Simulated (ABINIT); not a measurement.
**NMR shielding calculation, with input and output: Li$_{2}$S (part 1 of 2)**

System: Li$_{2}$S (Fm-3m, 3 atoms in the cell).
Method: Kohn-Sham DFT of a periodic cell, LDA, JTH PAW LDA v2.0, no spin polarisation (ABINIT 10.8.3).

The structure derives from an entry of the Crystallography Open Database.

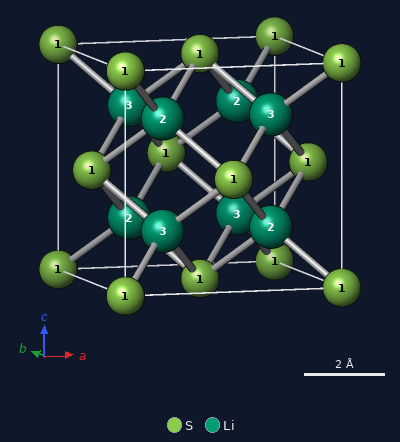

Fig. 1: The input geometry (ball-and-stick view of the cell 4 times as large as that of the calculation, set on its symmetry axes, seen slightly off an axis; atoms are numbered from 1 in the order of the input).

The input:
```
# Datasets
ndtset 2

# Pseudopotentials
pp_dirpath "./"
pseudos "S.LDA_PW-JTH.xml, Li.LDA_PW-JTH.xml"

# Structure
acell 3*1.0 Angstrom
rprim
     0.0000000000     2.8445000000     2.8445000000
     2.8445000000     0.0000000000     2.8445000000
     2.8445000000     2.8445000000     0.0000000000
ntypat 2
znucl 16 3
natom 3
typat 1 2 2
xred
            0.0            0.0            0.0
            3/4            3/4            3/4
            1/4            1/4            1/4

# Plane-wave basis
ecut 15.0
pawecutdg 30.0

# k points
kptopt 3
ngkpt 4 4 4
nshiftk 4
shiftk
     0.5000000000     0.5000000000     0.5000000000
     0.5000000000     0.0000000000     0.0000000000
     0.0000000000     0.5000000000     0.0000000000
     0.0000000000     0.0000000000     0.5000000000
istwfk *1

# Exchange and correlation
ixc 7

# Bands and occupations
nband 6
occopt 1

# SCF cycle
nstep 80
diemac 6.0

# Output
prteig 0
prtebands 0
prtden 0
prtpot 0

# Orbital magnetism
nsym 1
symmorphi 0
usexcnhat 0
pawcpxocc 2
optforces 0
optstress 0

# Dataset 1: ground state with a unit dipole along x
nucdipmom1
  0.0 0.0 0.0
  0.0 0.0 0.0
  1.0 0.0 0.0
tolvrs1 1.0e-11

# Dataset 2: k derivatives and orbital moment
nucdipmom2
  0.0 0.0 0.0
  0.0 0.0 0.0
  1.0 0.0 0.0
getwfk2 1
iscf2 -3
rfddk2 1
rfdir2 1 1 1
nqpt2 1
qpt2 0.0 0.0 0.0
tolwfr2 1.0e-18
orbmag2 2
prtwf2 0
```

Run as:
```bash
abinit run.abi > log 2>&1
```

The program's output:
```
.Version 10.8.3 of ABINIT
 DATASET    1 : space group P1 (#  1); Bravais aP (primitive triclinic)
================================================================================
 Values of the parameters that define the memory need for DATASET  1.
     intxc =       0    ionmov =       0      iscf =      17    lmnmax =       9
     lnmax =       5     mgfft =      30  mpssoang =       2    mqgrid =    3001
     natom =       3  nloc_mem =       2    nspden =       1   nspinor =       1
    nsppol =       1      nsym =       1    n1xccc =       1    ntypat =       2
    occopt =       1   xclevel =       1
       mpw =         887          nfft =       27000          nkpt =         256
 PAW method is used; the additional fine FFT grid is defined by:
   mgfftf=        40    nfftf =     64000
================================================================================
================================================================================

 DATASET    2 : space group P1 (#  1); Bravais aP (primitive triclinic)
================================================================================
 Values of the parameters that define the memory need for DATASET  2 (RF).
     intxc =       0      iscf =      -3    lmnmax =       9     lnmax =       5
     mgfft =      30  mpssoang =       2    mqgrid =    3001     natom =       3
  nloc_mem =       2    nspden =       1   nspinor =       1    nsppol =       1
      nsym =       1    n1xccc =       1    ntypat =       2    occopt =       1
   xclevel =       1
      nfft =       27000          nkpt =         256
================================================================================
================================================================================

--------------------------------------------------------------------------------
------------- Echo of variables that govern the present computation ------------
--------------------------------------------------------------------------------
 -outvars: echo values of preprocessed input variables --------
            acell      1.8897261259E+00  1.8897261259E+00  1.8897261259E+00 Bohr
              amu      3.20660000E+01  6.94100000E+00
           diemac      6.00000000E+00
             ecut      1.50000000E+01 Hartree
           getwfk1          0
           getwfk2          1
             iscf1         17
             iscf2         -3
              ixc           7
           jdtset        1    2
                       outvar_i_n : Printing only first  50 k-points.
           kptopt           3
         kptrlatt        4   -4    4     -4    4    4     -4   -4    4
          kptrlen      4.30026077E+01
            natom           3
            nband           6
           ndtset           2
            ngfft          30      30      30
          ngfftdg          40      40      40
             nkpt         256
             nqpt1          0
             nqpt2          1
            nstep          80
             nsym           1
           ntypat           2
        nucdipmom      0.0000000000E+00  0.0000000000E+00  0.0000000000E+00
                       0.0000000000E+00  0.0000000000E+00  0.0000000000E+00
                       1.0000000000E+00  0.0000000000E+00  0.0000000000E+00
        optdriver1          0
        optdriver2          1
        optforces           0
        optstress           0
           orbmag1          0
           orbmag2          2
        pawcpxocc           2
        pawecutdg      3.00000000E+01 Hartree
           prtden           0
        prtebands           0
           prteig           0
            prtwf1          1
            prtwf2          0
            rfddk1          0
            rfddk2          1
            rprim      0.0000000000E+00  2.8445000000E+00  2.8445000000E+00
                       2.8445000000E+00  0.0000000000E+00  2.8445000000E+00
                       2.8445000000E+00  2.8445000000E+00  0.0000000000E+00
           shiftk      5.00000000E-01  5.00000000E-01  5.00000000E-01
          spgroup           1
        symmorphi           0
           tolvrs1     1.00000000E-11
           tolvrs2     0.00000000E+00
           tolwfr1     0.00000000E+00
           tolwfr2     1.00000000E-18
            typat      1  2  2
        usexcnhat           0
           useylm           1
                       outvars : Printing only first  50 k-points.
           xangst      0.0000000000E+00  0.0000000000E+00  0.0000000000E+00
                       4.2667500000E+00  4.2667500000E+00  4.2667500000E+00
                       1.4222500000E+00  1.4222500000E+00  1.4222500000E+00
            xcart      0.0000000000E+00  0.0000000000E+00  0.0000000000E+00
                       8.0629889477E+00  8.0629889477E+00  8.0629889477E+00
                       2.6876629826E+00  2.6876629826E+00  2.6876629826E+00
             xred      0.0000000000E+00  0.0000000000E+00  0.0000000000E+00
                       7.5000000000E-01  7.5000000000E-01  7.5000000000E-01
                       2.5000000000E-01  2.5000000000E-01  2.5000000000E-01
            znucl       16.00000    3.00000

================================================================================

 chkinp: Checking input parameters for consistency, jdtset=   1.

 chkinp: Checking input parameters for consistency, jdtset=   2.

================================================================================
== DATASET  1 ==================================================================

--- !DatasetInfo
iteration_state: {dtset: 1, }
dimensions: {natom: 3, nkpt: 256, mband: 6, nsppol: 1, nspinor: 1, nspden: 1, mpw: 887, }
cutoff_energies: {ecut:  15.0, pawecutdg:  30.0, }
electrons: {nelect:   1.20000000E+01, charge:   0.00000000E+00, occopt:   1.00000000E+00, tsmear:   1.00000000E-02, }
meta: {optdriver: 0, ionmov: 0, optcell: 0, iscf: 17, paral_kgb: 0, }
...

 Exchange-correlation functional for the present dataset will be:
  LDA: Perdew-Wang 92 LSD fit to Ceperley-Alder data - ixc=7
  J.P.Perdew and Y.Wang, PRB 45, 13244 (1992)

 Real(R)+Recip(G) space primitive vectors, cartesian coordinates (Bohr,Bohr^-1):
 R(1)=  0.0000000  5.3753260  5.3753260  G(1)= -0.0930176  0.0930176  0.0930176
 R(2)=  5.3753260  0.0000000  5.3753260  G(2)=  0.0930176 -0.0930176  0.0930176
 R(3)=  5.3753260  5.3753260  0.0000000  G(3)=  0.0930176  0.0930176 -0.0930176
 Unit cell volume ucvol=  3.1063073E+02 bohr^3
 Angles (23,13,12)=  6.00000000E+01  6.00000000E+01  6.00000000E+01 degrees

 Coarse grid specifications (used for wave-functions):

 getcut: wavevector=  0.0000  0.0000  0.0000  ngfft=  30  30  30
         ecut(hartree)=     15.000   => boxcut(ratio)=   2.26607

 getcut : COMMENT -
  Note that boxcut > 2.2 ; recall that boxcut=Gcut(box)/Gcut(sphere) = 2
  is sufficient for exact treatment of convolution.
  Such a large boxcut is a waste : you could raise ecut
  e.g. ecut=   19.256471 Hartrees makes boxcut=2

 Fine grid specifications (used for densities):

 getcut: wavevector=  0.0000  0.0000  0.0000  ngfft=  40  40  40
         ecut(hartree)=     30.000   => boxcut(ratio)=   2.13410

--- Pseudopotential description ------------------------------------------------
- pspini: atom type   1  psp file is ./S.LDA_PW-JTH.xml
 Pseudopotential format is: paw10
 basis_size (lnmax)=  4 (lmn_size=  8), orbitals=   0   0   1   1
 Spheres core radius: rc_sph= 1.90380259
 Shapefunction is SIN type: shapef(r)=[sin(pi*r/rshp)/(pi*r/rshp)]**2
 Radius for shape functions =  1.40128485
 Compensation charge density is not taken into account in XC energy/potential

- pspini: atom type   2  psp file is ./Li.LDA_PW-JTH.xml
 Pseudopotential format is: paw10
 basis_size (lnmax)=  5 (lmn_size=  9), orbitals=   0   0   0   1   1
 Spheres core radius: rc_sph= 1.60264751
 Shapefunction is BESSEL type: shapef(r,l)=aa(1,l)*jl(q(1,l)*r)+aa(2,l)*jl(q(2,l)*r)
 Radius for shape functions =  1.30023672
 Compensation charge density is not taken into account in XC energy/potential

   1.78619163E+02                                ecore*ucvol(ha*bohr**3)
--------------------------------------------------------------------------------

================================================================================

--- !BeginCycle
iteration_state: {dtset: 1, }
solver: {iscf: 17, nstep: 80, nline: 4, wfoptalg: 10, }
tolerances: {tolvrs: 1.00E-11, }
...

     iter   Etot(hartree)      deltaE(h)  residm     nres2
 ETOT  1  -25.267413682496    -2.527E+01 7.525E-01 1.195E+00
 ETOT  2  -25.339805361712    -7.239E-02 3.494E-04 2.208E-01
 ETOT  3  -25.339064953724     7.404E-04 8.159E-06 4.767E-02
 ETOT  4  -25.339073998122    -9.044E-06 1.198E-07 2.982E-03
 ETOT  5  -25.339065021315     8.977E-06 1.286E-07 3.144E-04
 ETOT  6  -25.339067807553    -2.786E-06 1.294E-08 1.295E-05
 ETOT  7  -25.339067817769    -1.022E-08 1.401E-09 1.071E-06
 ETOT  8  -25.339067814665     3.104E-09 3.698E-11 1.166E-08
 ETOT  9  -25.339067814623     4.192E-11 1.624E-12 1.699E-09
 ETOT 10  -25.339067814618     5.237E-12 2.807E-13 5.425E-11
 ETOT 11  -25.339067814617     1.918E-13 2.374E-14 4.878E-12

 At SCF step   11       nres2   =  4.88E-12 < tolvrs=  1.00E-11 =>converged.

--- !ResultsGS
iteration_state: {dtset: 1, }
comment   : Summary of ground state results
lattice_vectors:
- [  0.0000000,   5.3753260,   5.3753260, ]
- [  5.3753260,   0.0000000,   5.3753260, ]
- [  5.3753260,   5.3753260,   0.0000000, ]
lattice_lengths: [   7.60186,    7.60186,    7.60186, ]
lattice_angles: [ 60.000,  60.000,  60.000, ] # degrees, (23, 13, 12)
lattice_volume:   3.1063073E+02
convergence: {deltae:  1.918E-13, res2:  4.878E-12, residm:  2.374E-14, diffor:  0.000E+00, }
etotal    :  -2.53390678E+01
entropy   :   0.00000000E+00
fermie    :   3.02727383E-02
cartesian_stress_tensor: null
pressure_GPa: null
xred      :
- [  0.0000E+00,   0.0000E+00,   0.0000E+00,  S]
- [  7.5000E-01,   7.5000E-01,   7.5000E-01, Li]
- [  2.5000E-01,   2.5000E-01,   2.5000E-01, Li]
cartesian_forces: null
force_length_stats: {min: null, max: null, mean: null, }
...

 Integrated electronic density in atomic spheres:
 ------------------------------------------------
 Atom  Sphere_radius  Integrated_density
    1        1.90380          3.61059504
    2        1.60265          2.08131624
    3        1.60265          2.08131623

================================================================================

 ----iterations are completed or convergence reached----

 Mean square residual over all n,k,spin=   74.019E-16; max=  23.743E-15
 reduced coordinates (array xred) for    3 atoms
       0.000000000000      0.000000000000      0.000000000000
       0.750000000000      0.750000000000      0.750000000000
       0.250000000000      0.250000000000      0.250000000000
 rms dE/dt=  0.0000E+00; max dE/dt=  0.0000E+00; dE/dt below (all hartree)
    1       0.000000000000      0.000000000000      0.000000000000
    2       0.000000000000      0.000000000000      0.000000000000
    3       0.000000000000      0.000000000000      0.000000000000
```
